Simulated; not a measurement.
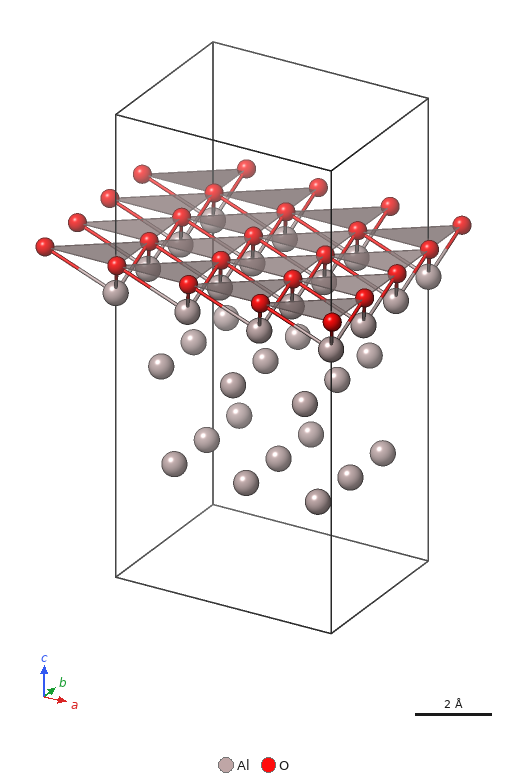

Fig. 1: The structure as given in the input (polyhedral view of the 3 × 3 repeat of the cell, with the vacuum cut short, seen slightly off an axis; polyhedra are completed across the faces of the cell). An atom can appear more than once, as a periodic image.

## Run report: Al3O, geometry relaxation (part 1 of 2)

The run: geometry relaxation of Al3O (slab, 4 atoms in the cell). Method and program: DFT LDA, scalar-relativistic, plane waves, PAW, no spin polarisation.

The structure derives from an entry of the Crystallography Open Database. The input holds or restrains some coordinates. Forces given for the steps count only the free coordinates.

Input
```yaml
crystal:
  lattice:
    - [2.8168432364, 0.0, 0.0]
    - [-1.4084216182, 2.4394578012, 0.0]
    - [0.0, 0.0, 20.0321727773]
  atoms:
    - { symbol: Al, position: [0.6666666667, 0.3333333333, 0.1996787889] }
    - { symbol: Al, position: [0.3333333333, 0.6666666667, 0.312809709] }
    - { symbol: Al, position: [0.0, 0.0, 0.4259234818] }
    - { symbol: O, position: [0.1666666667, 0.6666666667, 0.4781329366] }
basis:
  ecutwfc: 420
kpoints:
  mp_grid: { grid: [12, 12, 1] }
hamiltonian:
  xc: lda
scf:
  occupations: { method: gaussian, width: 0.1 }
output:
  forces: true
  eigenvalues: true
  write_density: true
  write_potential: true
  elf: true
  volumetric_format: npy
relax:
  adjacent_minimum: "off"
  f_tol: 0.025
  max_steps: 16
  constraints: [{ sites: [0, 1, 2] }, { sites: [3], fix: xy }]
efield:
  axis: 3
  dipole_correction: true
  ramp_width: 0.04
```

Hardware: 1 thread of Intel Xeon (Granite Rapids), 32 GiB of memory available, shared host.

Launch command:
```bash
dft run input.yaml --threads 1 --pin off --max-ram 3072MiB --backend cpu --events-out ev --progress --plain --runs-dir out
```

Log
```
Engine: dft, x86_64-unknown-linux-gnu
Pseudopotentials: kind: paw
Pseudopotential: Al, paw, valence charge 3, recommended cutoff 420 eV (normal), Al.paw
Pseudopotential: O, paw, valence charge 6, recommended cutoff 420 eV (normal), O.paw
Functional definition: SPW92
  exchange = slater_x
  correlation = pw_c
Crystal: 4 atoms, lattice volume = 137.652 Å³
Basis set: ecut = 420 eV, 2719 PW (Γ)
Bands: 12, of which v1, the nominal top of the filled ones, is band 8 counted from 1 (7 counted from 0)
Symmetry: 1 space group operations
Space group: P1 (ITA 1), of the structure as read, at distance tolerance 5.2e-5 Å
k-points: 74 of 144 (time reversal used)
Non-local potential: Al, projectors of the file, l = 0: 2, l = 1: 2, l = 2: 1
Non-local potential: O, projectors of the file, l = 0: 2, l = 1: 2, l = 2: 1
PAW form: soft (Blöchl's): semilocal exchange-correlation on the pseudo side does not see the compensation charge
PAW frozen core: Al, regenerated for the run's functional, and the local potential with it (the file was generated under x = pbe(κ = 0.804, μ = 0.2195149727645171), c = pbe(β = 0.06672455060314922))
PAW frozen core: O, regenerated for the run's functional, and the local potential with it (the file was generated under x = pbe(κ = 0.804, μ = 0.2195149727645171), c = pbe(β = 0.06672455060314922))
PAW one-centre angular grid: Al, 110 points (default); XC on 64 Gauss nodes
PAW one-centre angular grid: O, 110 points (default); XC on 64 Gauss nodes
Initial density: superposition of atomic densities (neutral atoms: chi_scale 0, normalization atom), corrected by the library's trained network
Initial wavefunctions: pseudopotential atomic-orbital guess
Functional: x = slater, c = lda
SCF iter   1: F=—  HF=-2093.762846 eV  |F-HF|=—  |Δ(HF+E_count)|=         —  Δρ=6.77e-3  dr2=2.23e-1  ethr=1.77e-3  p=-0.137 e·Å  D=-1.80e-1 V/Å  ΔV_dip=3.61 eV  dr2_dipole=3.78e-2  V_vac-E_F(+/−)=7.84/4.24 eV  ⟨swp⟩=9.7  Hψ=8516  notcnv=0
efield: sawtooth ramp at fractional position 0.8189 (placed from the atoms, in the widest stretch of the axis that holds none; the zero of the levels goes with the place), width 0.0400; the density the first Hamiltonian is built on has a dipole p = -0.137 e·Å; the dipole correction subtracts the counter field D = -1.80e-1 V/Å, which shifts the + side's vacuum level by +3.61 eV against the − side's; the planar-averaged density in the ramp window peaks in size at 2.6e-5 e/Å³
preconditioner: auto → LDOS  [metal: Δε(μ)=0.016 eV  Ē_g=7.365 eV  σ=0.100 eV  W_gap=0.09  n_scr=12 (ndim 8)  ℏωp=11.4 eV  f_vac=0.529  D(μ)=1.38/eV (n_scr^D=8)  β→1.0]
SCF iter   2: F=—  HF=-2093.745604 eV  |F-HF|=—  |Δ(HF+E_count)|=   1.72e-2  Δρ=5.79e-3  dr2=4.66e-2  ethr=1.49e-3  p=-0.168 e·Å  D=-2.21e-1 V/Å  ΔV_dip=4.43 eV  dr2_dipole=1.70e-3  V_vac-E_F(+/−)=8.20/3.78 eV  ⟨swp⟩=2.2  Hψ=2159  notcnv=0  defer=24
SCF iter   3: F=—  HF=-2093.735890 eV  |F-HF|=—  |Δ(HF+E_count)|=   9.71e-3  Δρ=1.61e-3  dr2=5.32e-3  ethr=3.11e-4  p=-0.158 e·Å  D=-2.07e-1 V/Å  ΔV_dip=4.15 eV  dr2_dipole=1.60e-4  V_vac-E_F(+/−)=8.09/3.93 eV  ⟨swp⟩=2.5  Hψ=1795  notcnv=0  defer=27
SCF iter   4: F=—  HF=-2093.735036 eV  |F-HF|=—  |Δ(HF+E_count)|=   8.55e-4  Δρ=2.08e-4  dr2=2.91e-4  ethr=3.55e-5  p=-0.159 e·Å  D=-2.10e-1 V/Å  ΔV_dip=4.20 eV  dr2_dipole=2.64e-5  V_vac-E_F(+/−)=8.11/3.91 eV  ⟨swp⟩=2.8  Hψ=1605  notcnv=0  defer=24
iter 5 did not close the SCF: its close was put off for the readings that it lacked (scf_convergence_deferred on its scf_iter line)
SCF iter   5: F=-2093.735040 eV  HF=-2093.735044 eV  |F-HF|=3.91e-6  |Δ(HF+E_count)|=   8.46e-6  Δρ=6.39e-5  dr2=7.98e-6  ethr=1.94e-6  p=-0.160 e·Å  D=-2.10e-1 V/Å  ΔV_dip=4.20 eV  dr2_dipole=3.74e-9  V_vac-E_F(+/−)=8.10/3.90 eV  ⟨swp⟩=1.6  Hψ=999  notcnv=0  defer=24
SCF iter   6: F=-2093.735046 eV  HF=-2093.735046 eV  |F-HF|=3.40e-7  |Δ(HF+E_count)|=   2.07e-6  Δρ=1.55e-5  dr2=6.43e-7  ethr=5.32e-8  p=-0.160 e·Å  D=-2.10e-1 V/Å  ΔV_dip=4.20 eV  dr2_dipole=7.73e-8  V_vac-E_F(+/−)=8.10/3.90 eV  ⟨swp⟩=16.0  Hψ=10204  notcnv=0
SCF 1 converged in 6 iterations: F = -2093.735046 eV  dr2 = 6.43e-7
  greatest PAW one-centre occupation: 0.872 electrons in one spin orbital (limit 2), on the O atom at site 3 (counted from 0), in its partial waves of l = 0
relax step   1: F+E_penalty+E_count = -2093.73504610 eV  Δ(F+E_penalty+E_count) = +0.000e0 eV  max|allowed force component| = 1.842e0 eV/Å  Δτ_max = 0.0000 Å  (6 SCF iters, dr2 threshold 1.56e-5 eV, accepted)
Initial density: handed on by an earlier stage of this run
Initial wavefunctions: those handed on with the density
iter 1 solved again at ethr=8.59e-5 eV; its pass at ethr=3.10e-3 eV (dr2=1.29e-2 eV) is discarded
SCF iter   1: F=—  HF=-2093.796838 eV  |F-HF|=—  |Δ(HF+E_count)|=         —  Δρ=3.14e-3  dr2=1.27e-2  ethr=8.59e-5  p=-0.160 e·Å  D=-2.10e-1 V/Å  ΔV_dip=4.20 eV  dr2_dipole=2.04e-3  V_vac-E_F(+/−)=8.09/3.89 eV  ⟨swp⟩=2.4  Hψ=4536  notcnv=0  defer=27
efield: sawtooth ramp at fractional position 0.8189 (handed on by an earlier solve), width 0.0400; the density the first Hamiltonian is built on has a dipole p = -0.160 e·Å; the dipole correction subtracts the counter field D = -2.10e-1 V/Å, which shifts the + side's vacuum level by +4.20 eV against the − side's; the planar-averaged density in the ramp window peaks in size at 1.1e-6 e/Å³
preconditioner: auto → LDOS  [metal: Δε(μ)=0.004 eV  Ē_g=7.452 eV  σ=0.100 eV  W_gap=0.02  n_scr=12 (ndim 8)  ℏωp=11.4 eV  f_vac=0.532  D(μ)=1.46/eV (n_scr^D=8)  β→1.0]
SCF iter   2: F=—  HF=-2093.793888 eV  |F-HF|=—  |Δ(HF+E_count)|=   2.95e-3  Δρ=2.20e-3  dr2=5.41e-3  ethr=8.49e-5  p=-0.144 e·Å  D=-1.89e-1 V/Å  ΔV_dip=3.79 eV  dr2_dipole=2.87e-5  V_vac-E_F(+/−)=7.69/3.90 eV  ⟨swp⟩=3.0  Hψ=1829  notcnv=0  defer=27
SCF iter   3: F=—  HF=-2093.791821 eV  |F-HF|=—  |Δ(HF+E_count)|=   2.07e-3  Δρ=2.23e-4  dr2=8.80e-5  ethr=3.60e-5  p=-0.150 e·Å  D=-1.97e-1 V/Å  ΔV_dip=3.95 eV  dr2_dipole=1.78e-5  V_vac-E_F(+/−)=7.85/3.90 eV  ⟨swp⟩=2.1  Hψ=1454  notcnv=0  defer=27
SCF iter   4: F=—  HF=-2093.791818 eV  |F-HF|=—  |Δ(HF+E_count)|=   3.15e-6  Δρ=1.15e-4  dr2=1.86e-5  ethr=5.87e-7  p=-0.150 e·Å  D=-1.97e-1 V/Å  ΔV_dip=3.95 eV  dr2_dipole=2.45e-6  V_vac-E_F(+/−)=7.84/3.90 eV  ⟨swp⟩=20.3  Hψ=11849  notcnv=0
SCF iter   5: F=-2093.791816 eV  HF=-2093.791815 eV  |F-HF|=4.53e-7  |Δ(HF+E_count)|=   2.48e-6  Δρ=1.85e-5  dr2=7.37e-7  ethr=1.24e-7  p=-0.150 e·Å  D=-1.97e-1 V/Å  ΔV_dip=3.95 eV  dr2_dipole=1.15e-7  V_vac-E_F(+/−)=7.84/3.90 eV  ⟨swp⟩=14.6  Hψ=9042  notcnv=0
SCF 2 converged in 5 iterations: F = -2093.791816 eV  dr2 = 7.37e-7
  Residual-converged pass: ⟨swp⟩=1.1  Hψ=1192  notcnv=0  max |occ|·‖R‖ = 7.1e-9 eV (tolerance 1.0e-8 eV)  dr2=7.37e-7  dr2_onsite=4.33e-8  max |Δocc| = 1.2e-10
  greatest PAW one-centre occupation: 0.871 electrons in one spin orbital (limit 2), on the O atom at site 3 (counted from 0), in its partial waves of l = 0
relax step   2: F+E_penalty+E_count = -2093.79181578 eV  Δ(F+E_penalty+E_count) = -5.677e-2 eV  max|allowed force component| = 1.035e0 eV/Å  Δτ_max = 0.0393 Å  (5 SCF iters, dr2 threshold 1.00e-4 eV, accepted)
SCF iter   1: F=—  HF=-2093.825344 eV  |F-HF|=—  |Δ(HF+E_count)|=         —  Δρ=3.87e-3  dr2=2.21e-2  ethr=1.28e-3  p=-0.150 e·Å  D=-1.97e-1 V/Å  ΔV_dip=3.95 eV  dr2_dipole=4.46e-3  V_vac-E_F(+/−)=7.83/3.88 eV  ⟨swp⟩=2.9  Hψ=3110  notcnv=0  defer=27
efield: sawtooth ramp at fractional position 0.8189 (handed on by an earlier solve), width 0.0400; the density the first Hamiltonian is built on has a dipole p = -0.150 e·Å; the dipole correction subtracts the counter field D = -1.97e-1 V/Å, which shifts the + side's vacuum level by +3.95 eV against the − side's; the planar-averaged density in the ramp window peaks in size at 2.5e-6 e/Å³
preconditioner: auto → LDOS  [metal: Δε(μ)=0.004 eV  Ē_g=7.604 eV  σ=0.100 eV  W_gap=0.02  n_scr=12 (ndim 8)  ℏωp=11.4 eV  f_vac=0.534  D(μ)=1.42/eV (n_scr^D=8)  β→1.0]
SCF iter   2: F=—  HF=-2093.819950 eV  |F-HF|=—  |Δ(HF+E_count)|=   5.39e-3  Δρ=2.89e-3  dr2=9.39e-3  ethr=1.47e-4  p=-0.128 e·Å  D=-1.69e-1 V/Å  ΔV_dip=3.38 eV  dr2_dipole=1.16e-4  V_vac-E_F(+/−)=7.28/3.90 eV  ⟨swp⟩=3.3  Hψ=2597  notcnv=0  defer=27
SCF iter   3: F=—  HF=-2093.816320 eV  |F-HF|=—  |Δ(HF+E_count)|=   3.63e-3  Δρ=3.24e-4  dr2=1.50e-4  ethr=6.26e-5  p=-0.137 e·Å  D=-1.80e-1 V/Å  ΔV_dip=3.61 eV  dr2_dipole=2.51e-5  V_vac-E_F(+/−)=7.50/3.89 eV  ⟨swp⟩=2.1  Hψ=1469  notcnv=0  defer=27
SCF iter   4: F=—  HF=-2093.816312 eV  |F-HF|=—  |Δ(HF+E_count)|=   7.92e-6  Δρ=1.31e-4  dr2=2.60e-5  ethr=4.47e-7  p=-0.137 e·Å  D=-1.80e-1 V/Å  ΔV_dip=3.60 eV  dr2_dipole=3.97e-6  V_vac-E_F(+/−)=7.49/3.89 eV  ⟨swp⟩=16.9  Hψ=11121  notcnv=0
SCF iter   5: F=-2093.816311 eV  HF=-2093.816310 eV  |F-HF|=9.03e-7  |Δ(HF+E_count)|=   1.68e-6  Δρ=2.26e-5  dr2=1.26e-6  ethr=1.73e-7  p=-0.137 e·Å  D=-1.80e-1 V/Å  ΔV_dip=3.60 eV  dr2_dipole=1.82e-7  V_vac-E_F(+/−)=7.49/3.89 eV  ⟨swp⟩=14.9  Hψ=9256  notcnv=0
SCF 3 converged in 5 iterations: F = -2093.816311 eV  dr2 = 1.26e-6
  Residual-converged pass: ⟨swp⟩=1.1  Hψ=1190  notcnv=0  max |occ|·‖R‖ = 7.1e-9 eV (tolerance 1.0e-8 eV)  dr2=1.26e-6  dr2_onsite=6.25e-8  max |Δocc| = 7.9e-11
relax step   3: F+E_penalty+E_count = -2093.81631114 eV  Δ(F+E_penalty+E_count) = -2.450e-2 eV  max|allowed force component| = 3.586e-2 eV/Å  Δτ_max = 0.0484 Å  (5 SCF iters, dr2 threshold 6.70e-5 eV, accepted)
iter 1 solved again at ethr=8.40e-9 eV; its pass at ethr=3.10e-3 eV (dr2=1.26e-6 eV) is discarded
SCF iter   1: F=—  HF=-2093.816310 eV  |F-HF|=—  |Δ(HF+E_count)|=         —  Δρ=2.26e-5  dr2=1.26e-6  ethr=8.40e-9  p=-0.137 e·Å  D=-1.80e-1 V/Å  ΔV_dip=3.60 eV  dr2_dipole=1.82e-7  V_vac-E_F(+/−)=7.49/3.89 eV  ⟨swp⟩=1.0  Hψ=3552  notcnv=0
efield: sawtooth ramp at fractional position 0.8189 (handed on by an earlier solve), width 0.0400; the density the first Hamiltonian is built on has a dipole p = -0.137 e·Å; the dipole correction subtracts the counter field D = -1.80e-1 V/Å, which shifts the + side's vacuum level by +3.60 eV against the − side's; the planar-averaged density in the ramp window peaks in size at 3.0e-6 e/Å³
preconditioner: auto → LDOS  [metal: Δε(μ)=0.016 eV  Ē_g=7.630 eV  σ=0.100 eV  W_gap=0.09  n_scr=12 (ndim 8)  ℏωp=11.4 eV  f_vac=0.534  D(μ)=1.46/eV (n_scr^D=8)  β→1.0]
SCF iter   2: F=-2093.816312 eV  HF=-2093.816312 eV  |F-HF|=1.89e-8  |Δ(HF+E_count)|=   1.83e-6  Δρ=5.42e-6  dr2=8.72e-8  ethr=6.67e-10  p=-0.137 e·Å  D=-1.80e-1 V/Å  ΔV_dip=3.60 eV  dr2_dipole=8.29e-9  V_vac-E_F(+/−)=7.48/3.89 eV  ⟨swp⟩=11.1  Hψ=7566  notcnv=0
SCF 4 converged in 2 iterations: F = -2093.816312 eV  dr2 = 8.72e-8
relax step   4: F+E_penalty+E_count = -2093.81631209 eV  Δ(F+E_penalty+E_count) = -9.500e-7 eV  max|allowed force component| = 3.525e-2 eV/Å  Δτ_max = 0.0000 Å  (2 SCF iters, accepted)
SCF iter   1: F=—  HF=-2093.816348 eV  |F-HF|=—  |Δ(HF+E_count)|=         —  Δρ=1.18e-4  dr2=2.19e-5  ethr=1.44e-6  p=-0.137 e·Å  D=-1.80e-1 V/Å  ΔV_dip=3.60 eV  dr2_dipole=4.85e-6  V_vac-E_F(+/−)=7.49/3.89 eV  ⟨swp⟩=2.5  Hψ=2668  notcnv=0
efield: sawtooth ramp at fractional position 0.8189 (handed on by an earlier solve), width 0.0400; the density the first Hamiltonian is built on has a dipole p = -0.137 e·Å; the dipole correction subtracts the counter field D = -1.80e-1 V/Å, which shifts the + side's vacuum level by +3.60 eV against the − side's; the planar-averaged density in the ramp window peaks in size at 2.8e-6 e/Å³
preconditioner: auto → LDOS  [metal: Δε(μ)=0.016 eV  Ē_g=7.626 eV  σ=0.100 eV  W_gap=0.09  n_scr=12 (ndim 8)  ℏωp=11.4 eV  f_vac=0.534  D(μ)=1.47/eV (n_scr^D=8)  β→1.0]
SCF iter   2: F=—  HF=-2093.816343 eV  |F-HF|=—  |Δ(HF+E_count)|=   5.47e-6  Δρ=8.55e-5  dr2=8.73e-6  ethr=1.46e-7  p=-0.137 e·Å  D=-1.80e-1 V/Å  ΔV_dip=3.62 eV  dr2_dipole=7.98e-8  V_vac-E_F(+/−)=7.50/3.89 eV  ⟨swp⟩=3.2  Hψ=2398  notcnv=0
SCF iter   3: F=—  HF=-2093.816340 eV  |F-HF|=—  |Δ(HF+E_count)|=   3.01e-6  Δρ=9.13e-6  dr2=1.54e-7  ethr=5.82e-8  p=-0.137 e·Å  D=-1.80e-1 V/Å  ΔV_dip=3.61 eV  dr2_dipole=4.05e-8  V_vac-E_F(+/−)=7.50/3.89 eV  ⟨swp⟩=2.1  Hψ=1429  notcnv=0
SCF iter   4: F=-2093.816340 eV  HF=-2093.816340 eV  |F-HF|=2.15e-8  |Δ(HF+E_count)|=   1.08e-7  Δρ=4.27e-6  dr2=2.69e-8  ethr=6.67e-10  p=-0.137 e·Å  D=-1.80e-1 V/Å  ΔV_dip=3.61 eV  dr2_dipole=3.97e-9  V_vac-E_F(+/−)=7.50/3.89 eV  ⟨swp⟩=14.0  Hψ=8110  notcnv=0
SCF 5 converged in 4 iterations: F = -2093.816340 eV  dr2 = 2.69e-8
relax step   5: F+E_penalty+E_count = -2093.81633970 eV  Δ(F+E_penalty+E_count) = -2.761e-5 eV  max|allowed force component| = 8.784e-4 eV/Å  Δτ_max = 0.0015 Å  (4 SCF iters, accepted)
```

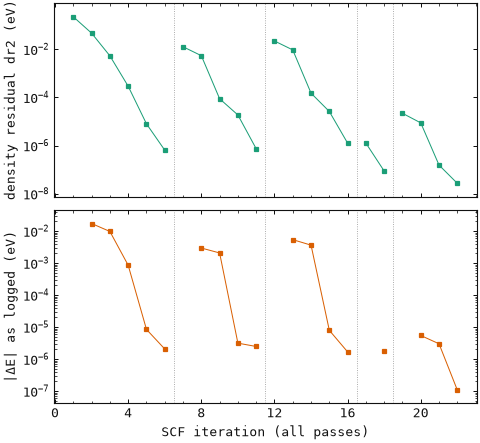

Fig. 2: Convergence of the self-consistent field: density residual dr2 and size of the energy change against the SCF iteration. The dotted lines part the SCF passes of the relaxation: geometry steps, rejected trials and re-solves on a re-selected basis. The 5 passes take 2 to 6 iterations each, 22 in all.

Cost: the LDA relaxation behind this (4 atoms in its input) took 35 s on one thread of Intel Xeon 6975P-C (Granite Rapids). The machine was shared, so the time is rough. The program was a development build.
